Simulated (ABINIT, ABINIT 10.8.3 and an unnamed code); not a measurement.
**Excitons of CuI (Marshite) on ever denser meshes**

Aim: the absorption spectrum of CuI (Marshite) with electron-hole interaction, and what each part of the kernel does.

Calculated with ABINIT 10.8.3 and the unnamed code; PBE and many-body steps on it, plane waves.

The database entry behind the starting cell differs from later determinations by our own check (about 0.15 % long (mineral sample)), so it need not match the best structure at ambient conditions.

In doubt: a PseudoDojo file used here is known to give poor structures and forces, which bears on pressures, cells, forces and phonons.

## (1) The starting structure

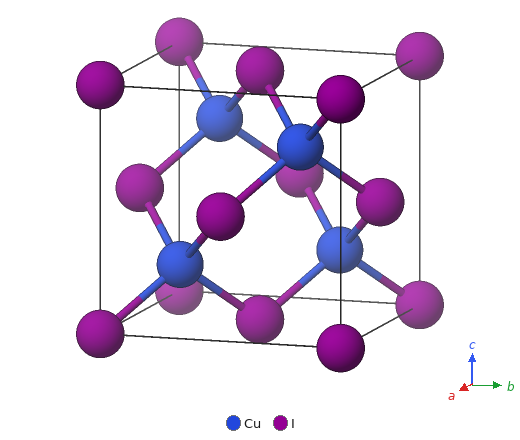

The cell as given, slightly off an axis (copper blue, iodine purple). This picture shows the conventional cell, with its axes. Bonds to atoms that aren't drawn are left out. Some periodic images of atoms are drawn too.

The cell and positions come from the Crystallography Open Database and are kept as given unless a step says otherwise. Spin-orbit coupling is left out unless a step names it.

## (2) Empty states on the mesh, 4×4×4 mesh, 239 bands

This step: ABINIT 10.8.3; DFT, PBE, plane waves, norm-conserving pseudopotentials.

The sums over transitions need many empty states on a uniform mesh; this step solves for them.

Input file run.abi:

```
acell 3*1.0 Angstrom
rprim 
  0.000000000000 3.031500000000 3.031500000000
  3.031500000000 -0.000000000000 3.031500000000
  3.031500000000 3.031500000000 0.000000000000
ntypat 2
znucl 29 53
natom 2
typat 1 2
xred 
  0.250000000000 0.250000000000 0.250000000000
  0.000000000000 0.000000000000 0.000000000000
pp_dirpath "pseudos"
pseudos "Cu.upf, I.upf"
ecut 42
ngkpt 4 4 4
nshiftk 1
shiftk 0 0 0
kptopt 1
chksymbreak 0
irdden 1
istwfk *1
nband 239
prtvol 0
optdriver 6
gwr_task "HDIAGO"
paral_kgb 0
occopt 1
indata_prefix "in"
outdata_prefix "out"
tmpdata_prefix "tmp"
```

Started as:

```sh
> OMP_NUM_THREADS=1 mpirun -n 4 abinit run.abi > log
```

Output:

```text
.Version 10.8.3 of ABINIT. v10.8.2 released Aug 2026.

 Symmetries : space group F-4 3 m (#216); Bravais cF (face-center cubic)
[... echo of the input left out ...]
== DATASET  1 ==================================================================
-   mpi_nproc: 4, omp_nthreads: 1 (-1 if OMP is not activated)

--- !DatasetInfo
iteration_state: {dtset: 1, }
dimensions: {natom: 2, nkpt: 8, mband: 239, nsppol: 1, nspinor: 1, nspden: 1, mpw: 4916, }
cutoff_energies: {ecut:  42.0, pawecutdg:  -1.0, }
[...]
Direct band gap semiconductor
 Fundamental gap:     1.093 (eV)
   VBM:     3.896 (eV) at k: [ 0.0000E+00,  0.0000E+00,  0.0000E+00]
   CBM:     4.989 (eV) at k: [ 0.0000E+00,  0.0000E+00,  0.0000E+00]
 Direct gap:         1.093 (eV) at k: [ 0.0000E+00,  0.0000E+00,  0.0000E+00]

== END DATASET(S) ==============================================================
================================================================================

 -outvars: echo values of variables after computation  --------
           etotal      0.0000000000E+00
            nband         239
             nkpt           8
          spgroup         216
 [... the other variables as echoed above ...]

 Calculation completed.
```

Elapsed: 2.6 min, on 4 MPI ranks of Arm Neoverse V1, shared host; peak memory 5.4 GiB.

Numbers from this step:

- gap: 1.093 eV
- k of the valence top: 0, 0, 0
- k of the conduction bottom: 0, 0, 0
- least direct gap: 1.093 eV
- k points computed: 8
- lowest point of the top converged band, above the valence top: 133.6907 eV

On this mesh the gap is 1.093 eV.

The density comes from a self-consistent run that is not shown.

## (3) Screening, 4×4×4 mesh, 231 bands, screening to 209.5 eV

The RPA dielectric matrix is built and inverted for each q.

This step: RPA screening on PBE, plane waves, norm-conserving pseudopotentials.

Edit run.abi of step 2 so:

```diff
@@ -20,10 +20,11 @@
 chksymbreak 0
-irdden 1
 istwfk *1
-nband 239
-prtvol 0
-optdriver 6
-gwr_task "HDIAGO"
-paral_kgb 0
 occopt 1
+irdwfk 1
+optdriver 3
+nband 231
+ecuteps 7.7
+inclvkb 2
+awtr 1
+symchi 1
 indata_prefix "in"
```

Output:

```text
.Version 10.8.3 of ABINIT. v10.8.2 released Aug 2026.

 Symmetries : space group F-4 3 m (#216); Bravais cF (face-center cubic)
[... echo of the input left out ...]
== DATASET  1 ==================================================================
-   mpi_nproc: 4, omp_nthreads: 1 (-1 if OMP is not activated)

--- !DatasetInfo
iteration_state: {dtset: 1, }
dimensions: {natom: 2, nkpt: 8, mband: 231, nsppol: 1, nspinor: 1, nspden: 1, mpw: 4916, }
cutoff_energies: {ecut:  42.0, pawecutdg:  -1.0, }
[...]
--------------------------------------------------------------------------------
[... chi0 elements left out ...]
 For q-point:  0.000010 0.000020 0.000030
  dielectric constant =  10.2233
  dielectric constant without local fields =  10.9015

  Average fulfillment of the sum rule on Im[epsilon] for q-point    1 :     68.04  [%]
[... wings left out ...]
  q-point number  2        q = ( 0.250000, 0.000000, 0.000000) [r.l.u.]
--------------------------------------------------------------------------------
[... chi0 elements left out ...]
  Average fulfillment of the sum rule on Im[epsilon] for q-point    2 :     75.76  [%]

 [... 6 further q-points ...]
```

Wall time 2.6 min (4 MPI ranks); peak memory 2.1 GiB.

This step gave:

* ε∞ with local fields, on this mesh, along the program's q direction: 10.22
* the same without local fields: 10.90
* plasma frequency: 25.37 eV
* plane waves in the screening matrix: 387

Local fields lower ε∞ by 6 %.

## (4) Self-energy, 4×4×4 mesh, 231 bands, screening to 209.5 eV

The self-energy is evaluated for the states that the input lists, and the levels follow from it, in one-shot runs by the linearised quasiparticle equation.

This step: G0W0 on PBE, plane waves, norm-conserving pseudopotentials.

Edit run.abi of step 3 so:

```diff
@@ -23,8 +23,15 @@
 irdwfk 1
-optdriver 3
+optdriver 4
 nband 231
+gwcalctyp 0
+ecutsigx 42
+symsigma 1
+nkptgw 1
+kptgw 
+  0.0000000000 0.0000000000 0.0000000000
+bdgw 
+  11 17
 ecuteps 7.7
-inclvkb 2
-awtr 1
-symchi 1
+irdscr 1
+ppmodel 1
 indata_prefix "in"
```

Output:

```text
.Version 10.8.3 of ABINIT. v10.8.2 released Aug 2026.

 Symmetries : space group F-4 3 m (#216); Bravais cF (face-center cubic)
[... echo of the input left out ...]
== DATASET  1 ==================================================================
-   mpi_nproc: 4, omp_nthreads: 1 (-1 if OMP is not activated)

--- !DatasetInfo
iteration_state: {dtset: 1, }
dimensions: {natom: 2, nkpt: 8, mband: 231, nsppol: 1, nspinor: 1, nspden: 1, mpw: 4916, }
cutoff_energies: {ecut:  42.0, pawecutdg:  -1.0, }
[...]
15   8.755  -9.970  -5.573  -4.225   0.804  -0.244  -9.832   0.138   8.893
       16   8.755  -9.970  -5.573  -4.225   0.804  -0.244  -9.832   0.138   8.893
       17   8.755  -9.970  -5.573  -4.225   0.804  -0.244  -9.832   0.138   8.893

== END DATASET(S) ==============================================================
================================================================================

 -outvars: echo values of variables after computation  --------
           etotal      0.0000000000E+00
            nband         231
             nkpt           8
          spgroup         216
 [... the other variables as echoed above ...]

 Calculation completed.
```

The job ended after 27 s (4 MPI ranks; peak memory 2.1 GiB; 1.8 min of CPU time).

This step gave:

```
G0W0 gap on the points computed              : 1.573 eV
starting gap on the mesh                     : 1.093 eV
k of the valence top                         : 0, 0, 0
k of the conduction bottom                   : 0, 0, 0
least direct G0W0 gap on the computed points : 1.573 eV
```

The gap on the mesh goes from 1.09 eV to 1.57 eV, a correction of +0.48 eV.

The gap opens by 0.480 eV; the next steps shift the empty bands rigidly by 0.480 eV.

## (5) Excitons

Optical absorption needs the electron-hole interaction, solved here in a basis of vertical transitions on the mesh.

This step: Bethe-Salpeter equation on PBE with a scissors shift, plane waves, norm-conserving pseudopotentials.

Edit run.abi of step 4 so:

```diff
@@ -23,15 +23,17 @@
 irdwfk 1
-optdriver 4
-nband 231
-gwcalctyp 0
-ecutsigx 42
-symsigma 1
-nkptgw 1
-kptgw 
-  0.0000000000 0.0000000000 0.0000000000
-bdgw 
-  11 17
-ecuteps 7.7
+optdriver 99
+bs_calctype 1
+mbpt_sciss 0.480 eV
+bs_loband 6
+nband 17
+bs_exchange_term 1
+bs_coulomb_term 11
+bs_coupling 0
+bs_algorithm 1
+bs_freq_mesh 0 8 0.05 eV
+zcut 0.15 eV
+ecuteps 4
+ecutwfn 21
+inclvkb 2
 irdscr 1
-ppmodel 1
 indata_prefix "in"
```

Output:

```text
.Version 10.8.3 of ABINIT. v10.8.2 released Aug 2026.

 Symmetries : space group F-4 3 m (#216); Bravais cF (face-center cubic)
[... echo of the input left out ...]
== DATASET  1 ==================================================================
-   mpi_nproc: 4, omp_nthreads: 1 (-1 if OMP is not activated)

--- !DatasetInfo
iteration_state: {dtset: 1, }
dimensions: {natom: 2, nkpt: 8, mband: 17, nsppol: 1, nspinor: 1, nspden: 1, mpw: 1759, }
cutoff_energies: {ecut:  21.0, pawecutdg:  -1.0, }
electrons: {nelect:   2.60000000E+01, charge:   0.00000000E+00, occopt:   1.00000000E+00, tsmear:   1.00000000E-02, }

 Exciton: Calculation of dielectric properties by solving the Bethe-Salpeter equation
 in frequency domain and reciprocal space on a transitions basis set.
 Based on a program developed by L. Reining, V. Olevano, F. Sottile,
 S. Albrecht, and G. Onida. Incorporated in ABINIT by M. Giantomassi.

.Using double precision arithmetic ; gwpc =  8

[... cell and pseudopotentials left out ...]
--------------------------------------------------------------------------------

 ==== K-mesh for the wavefunctions ====
 Number of points in the irreducible wedge :     8
[... list of points left out ...]
 Together with 24 symmetry operations and time-reversal symmetry
 yields    64 points in the full Brillouin Zone.

 ==== Q-mesh for the screening function ====
 Number of points in the irreducible wedge :     8
[... list of points left out ...]
 Together with 24 symmetry operations and time-reversal symmetry
 yields    64 points in the full Brillouin Zone.

 vcoul_init : cutoff-mode = AUXILIARY_FUNCTION
 q-points for optical limit:   1
     1)      0.000010    0.000020    0.000030
 setmesh: FFT mesh size selected  =    24x   24x   24
          total number of points  =        13824

 ==== Fundamental parameters for the solution of the Bethe-Salpeter equation: ====
 Algorithm: Direct diagonalization.
 Dimension of the v, W matrices,  npweps  = 137
 Cutoff for the wavefunctions,    npwwfn  = 1759
 Number of k-points in the IBZ,   nkibz   = 8
 Highest empty band included,     nband   = 17
 === Spin UP ===
 Number of resonant transitions          2048
 Lowest occupied state                   6
 Highest occupied state                  13
 Lowest unoccupied state                 14
 Highest unoccupied state                17
 Minimum frequency [eV]           Emin    =   0.00
 Maximum frequency [eV]           Emax    =   8.00
 Frequency step [eV]              dE      =   0.05
 Lorentzian broadening [eV]       eta     =   0.15
 RPA L0 with KS energies and KS wavefunctions
 Scissors operator energy [eV] =          0.48
 Local fields effects (v term) included
 Excitonic effects (W term) included
 Full W_GG' included
 W is read from an external SCR file
 Resonant-only calculation (Hermitian case)

 Calculating epsilon_Macro(q-->0,w), along the following directions:
 q = (  1.052800  0.000000  0.000000) [r.l.u.]
 q = (  0.000000  1.052800  0.000000) [r.l.u.]
 q = (  0.000000  0.000000  1.052800) [r.l.u.]
 q = (  0.000000  0.911752  0.911752) [r.l.u.]
 q = (  0.911752  0.000000  0.911752) [r.l.u.]
 q = (  0.911752  0.911752  0.000000) [r.l.u.]
 Number of electrons calculated from density =   25.9001; Expected =   26.0000
 average of density, n =  0.068881
 r_s =    1.5133
 omega_plasma =   25.3167 [eV]

. Writing resonant excitonic Hamiltonian on file out_BSR; file size=   0.03 [Gb].
 Direct diagonalization of the resonant excitonic Hamiltonian, Matrix size= 2048
. Using LAPACK sequential version.
 Excitonic eigenvalues in eV up to n=   32
   1.30356   1.30441   1.30480   2.66528   2.67931   2.67946   2.80628   2.80644
   2.80674   2.81767   2.81814   2.83351   2.83362   2.83812   2.83851   2.83886
   2.84985   2.84999   2.85024   3.04662   3.04670   3.05681   3.05708   3.05745
   3.06094   3.06115   3.06315   3.12818   3.12832   3.61277   3.61498   3.63219

 First excitonic eigenvalue=    1.30 [eV]
 Last  excitonic eigenvalue=   15.68 [eV]

 GW  direct gap       1.57  0.00 [eV]
 EXC direct gap       1.30  0.00 [eV]
 EXC binding energy   0.27  0.00 [eV]

 Excitonic eigenvalues up to the GW energy gap [eV]
  1 (  1.30  0.00)
  2 (  1.30  0.00)
  3 (  1.30  0.00)

 Macroscopic dielectric function:
 omega [eV] <KS_RPA_nlf>  <GW_RPA_nlf>  <BSE>
   0.0000  10.3725   0.0000   8.7945   0.0000  10.3498   0.0000
   0.0500  10.3796   0.0461   8.7973   0.0177  10.3555   0.0359
   0.1000  10.4013   0.0932   8.8059   0.0355  10.3727   0.0722
   0.1500  10.4378   0.1423   8.8203   0.0536  10.4016   0.1097
   0.2000  10.4898   0.1945   8.8406   0.0724  10.4426   0.1489
   0.2500  10.5584   0.2514   8.8671   0.0918  10.4962   0.1904
   0.3000  10.6450   0.3144   8.9000   0.1122  10.5633   0.2350
   0.3500  10.7514   0.3857   8.9395   0.1338  10.6449   0.2837
   0.4000  10.8799   0.4679   8.9862   0.1569  10.7423   0.3376
   0.4500  11.0335   0.5648   9.0406   0.1819  10.8570   0.3981

 Writing KS-RPA macroscopic dielectric function without local fields to file: out_RPA_NLF_MDF
 Writing GW-RPA macroscopic dielectric function without local fields to file: out_GW_NLF_MDF
 Writing EXC Macroscopic dielectric function to file: out_EXC_MDF

== END DATASET(S) ==============================================================
================================================================================

 -outvars: echo values of variables after computation  --------
           etotal      0.0000000000E+00
            nband          17
             nkpt           8
          spgroup         216
 [... the other variables as echoed above ...]

 Calculation completed.
```

The job ended after 2.5 min (4 MPI ranks; peak memory 0.45 GiB; 9.8 min of CPU time).

This step gave:

| Item | Value |
| --- | --- |
| direct gap of the transition levels | 1.573 eV |
| transitions in the window | 2048 |
| first strong exciton (over a fiftieth of the strongest listed) | 1.304 eV |
| lowest state | 1.304 eV |
| binding of the lowest state below the direct gap | 0.2694 eV |
| Coulomb term of one mesh cell | 0.2618 eV |

The binding is 1.0 times the screened Coulomb term of one mesh cell (0.26 eV), so it is not shown settled.

The lowest state lies at 1.304 eV, 0.269 eV under the direct gap.

Lines within 3 meV are set at the lowest of them, and the highest group, which the list may cut short, is left out; lines within 3 meV are set at the lowest of them, and the highest group, which the list may cut short, is left out. Exciton lines, with heights relative to the strongest:

```
position (eV)  lines merged  oscillator strength, relative
        1.304             3                            100
        2.665             1                             34
        2.679             2                             62
        2.806             3                            0.0
        2.818             2                            0.2
```

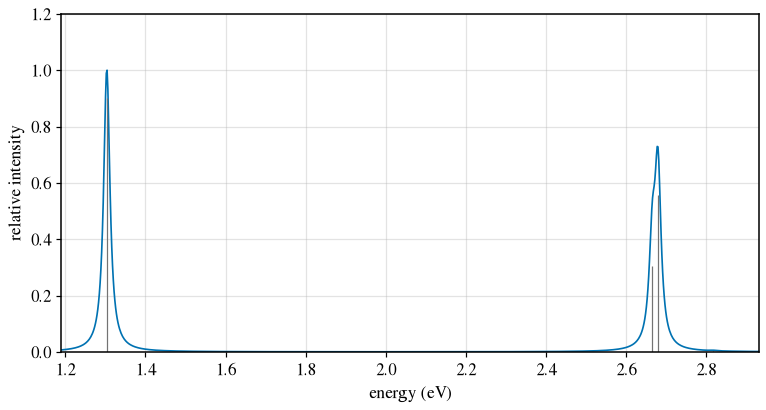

The exciton spectrum, broadened with Lorentzians of width 0.019 eV; bars mark the lines.

The ε₂ has structure finer than the step of the table below, so its rows give means over 0.5 eV, whole bins alone (the curve runs from 0 to 7.95 eV). Peaks (eV: height): BSE 1.30: 15.4, 2.70: 14.8, 4.25: 11.2, 5.90: 13.8, 7.10: 9.97; no electron-hole interaction 1.55: 11.9, 3.10: 12.2, 4.75: 16.2, 6.30: 15.9, 7.35: 14.7; Kohn-Sham, no shift 1.10: 12.1, 2.60: 12.3, 4.25: 16.3, 5.80: 15.7, 6.90: 14.6.

Mean over the three Cartesian directions of q; broadening 0.15 eV; transition window only. Limits: finite bands, cutoff and mesh; d shell near the gap, gap tends to lie low; no spin-orbit coupling; exciton not shown settled in the k mesh. Table of ε₂ by photon energy; means over each step:

```csv
photon energy (eV),BSE,no electron-hole interaction,"Kohn-Sham, no shift"
0.5,0.518,0.221,0.812
1.0,4.48,0.976,7.18
1.5,7.52,7.38,2.25
2.0,1.67,2.10,1.33
2.5,7.97,1.41,7.63
3.0,5.28,7.91,4.40
3.5,2.45,4.13,2.16
4.0,7.40,2.22,9.65
4.5,8.83,10.2,8.77
5.0,5.67,8.35,3.91
5.5,3.96,3.81,5.57
6.0,9.94,6.05,10.7
6.5,5.37,10.4,6.57
7.0,8.55,6.79,10.9
7.5,3.61,10.7,3.40
```

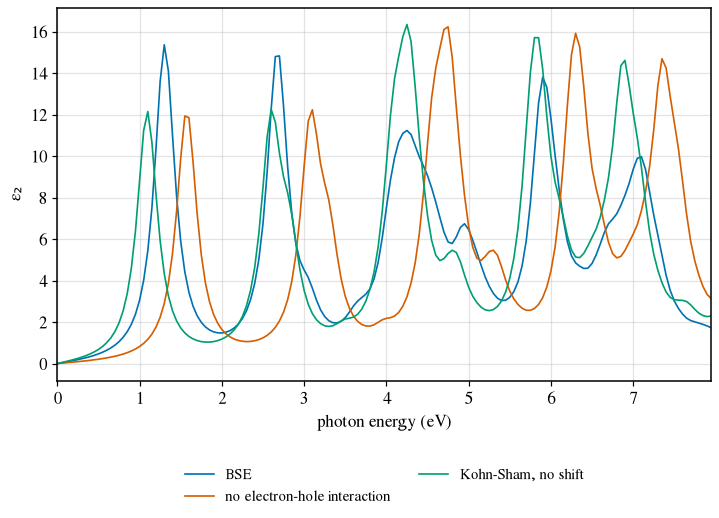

ε₂, plotted against photon energy.

## (6) Triplet (no exchange term)

Edit run.abi of step 5 so:

```diff
@@ -26,5 +26,5 @@
 mbpt_sciss 0.480 eV
-bs_loband 6
-nband 17
-bs_exchange_term 1
+bs_loband 9
+nband 15
+bs_exchange_term 0
 bs_coulomb_term 11
@@ -32,3 +32,3 @@
 bs_algorithm 1
-bs_freq_mesh 0 8 0.05 eV
+bs_freq_mesh 0 6 0.05 eV
 zcut 0.15 eV
```

Output:

```text
.Version 10.8.3 of ABINIT. v10.8.2 released Aug 2026.

 Symmetries : space group F-4 3 m (#216); Bravais cF (face-center cubic)
[... echo of the input left out ...]
== DATASET  1 ==================================================================
-   mpi_nproc: 4, omp_nthreads: 1 (-1 if OMP is not activated)

--- !DatasetInfo
iteration_state: {dtset: 1, }
dimensions: {natom: 2, nkpt: 8, mband: 15, nsppol: 1, nspinor: 1, nspden: 1, mpw: 1759, }
cutoff_energies: {ecut:  21.0, pawecutdg:  -1.0, }
electrons: {nelect:   2.60000000E+01, charge:   0.00000000E+00, occopt:   1.00000000E+00, tsmear:   1.00000000E-02, }

 Exciton: Calculation of dielectric properties by solving the Bethe-Salpeter equation
 in frequency domain and reciprocal space on a transitions basis set.
 Based on a program developed by L. Reining, V. Olevano, F. Sottile,
 S. Albrecht, and G. Onida. Incorporated in ABINIT by M. Giantomassi.

.Using double precision arithmetic ; gwpc =  8

[... cell and pseudopotentials left out ...]
--------------------------------------------------------------------------------

 ==== K-mesh for the wavefunctions ====
 Number of points in the irreducible wedge :     8
[... list of points left out ...]
 Together with 24 symmetry operations and time-reversal symmetry
 yields    64 points in the full Brillouin Zone.

 ==== Q-mesh for the screening function ====
 Number of points in the irreducible wedge :     8
[... list of points left out ...]
 Together with 24 symmetry operations and time-reversal symmetry
 yields    64 points in the full Brillouin Zone.

 vcoul_init : cutoff-mode = AUXILIARY_FUNCTION
 q-points for optical limit:   1
     1)      0.000010    0.000020    0.000030
 setmesh: FFT mesh size selected  =    24x   24x   24
[...]
q = (  0.911752  0.911752  0.000000) [r.l.u.]
 Number of electrons calculated from density =   25.9001; Expected =   26.0000
 average of density, n =  0.068881
 r_s =    1.5133
 omega_plasma =   25.3167 [eV]

. Writing resonant excitonic Hamiltonian on file out_BSR; file size=   0.00 [Gb].
 Direct diagonalization of the resonant excitonic Hamiltonian, Matrix size= 640
. Using LAPACK sequential version.
 Excitonic eigenvalues in eV up to n=   32
   1.29207   1.29296   1.29333   2.61898   2.63561   2.63615   2.78469   2.78509
   2.80888   2.81628   2.81662   2.83322   2.83338   2.83877   2.83903   2.83937
   2.84741   2.84758   2.84779   3.03725   3.03732   3.04407   3.04448   3.04996
   3.05952   3.05969   3.06374   3.11748   3.11754   3.57674   3.57924   3.60058

 First excitonic eigenvalue=    1.29 [eV]
 Last  excitonic eigenvalue=    7.54 [eV]

 GW  direct gap       1.57  0.00 [eV]
 EXC direct gap       1.29  0.00 [eV]
 EXC binding energy   0.28  0.00 [eV]

 Excitonic eigenvalues up to the GW energy gap [eV]
  1 (  1.29  0.00)
  2 (  1.29  0.00)
  3 (  1.29  0.00)

 Macroscopic dielectric function:
 omega [eV] <KS_RPA_nlf>  <GW_RPA_nlf>  <BSE>
   0.0000   8.0862   0.0000   6.6560   0.0000   8.0622   0.0000
   0.0500   8.0933   0.0453   6.6588   0.0171   8.0678   0.0354
   0.1000   8.1145   0.0917   6.6671   0.0343   8.0848   0.0714
[...]
0.4000   8.5857   0.4619   6.8414   0.1521   8.4501   0.3356
   0.4500   8.7372   0.5580   6.8940   0.1764   8.5639   0.3964

 Writing KS-RPA macroscopic dielectric function without local fields to file: out_RPA_NLF_MDF
 Writing GW-RPA macroscopic dielectric function without local fields to file: out_GW_NLF_MDF
 Writing EXC Macroscopic dielectric function to file: out_EXC_MDF

== END DATASET(S) ==============================================================
================================================================================

 -outvars: echo values of variables after computation  --------
           etotal      0.0000000000E+00
            nband          15
             nkpt           8
          spgroup         216
 [... the other variables as echoed above ...]

 Calculation completed.
```

Elapsed: 15 s, on 4 MPI ranks; peak memory 0.35 GiB; 60 s of CPU time.

The lowest triplet lies at 1.292 eV; without spin-orbit coupling triplets are dark, so no spectrum is read.

[end of part 1 of 3]

[Paths, hosts, dates, memory and timing lines, banners, echoed tables and standing remarks are left out of the program output.]

[Logs are printed without paths, hosts, clocks, repeated set-up lines and the standing remarks that a program may print on its own settings, such as how far it seeks lower states.]

[Runs of the session that timed out or met a known fault of the program may be left out.]

[Hosts, paths, dates, database ids (printed as entryN), source tags and the programs' standing remarks are cut or masked in the printed files.]

[G0W0 gaps are taken among the corrected bands and points alone; a level outside them can change the order at an edge.]

[Where the unnamed code stands beside ABINIT at settings called matched, ABINIT's density can come from a denser mesh and the files from another edition; pairs whose starting gaps differed by over 0.03 eV were left out, so agreement reads better than it is.]
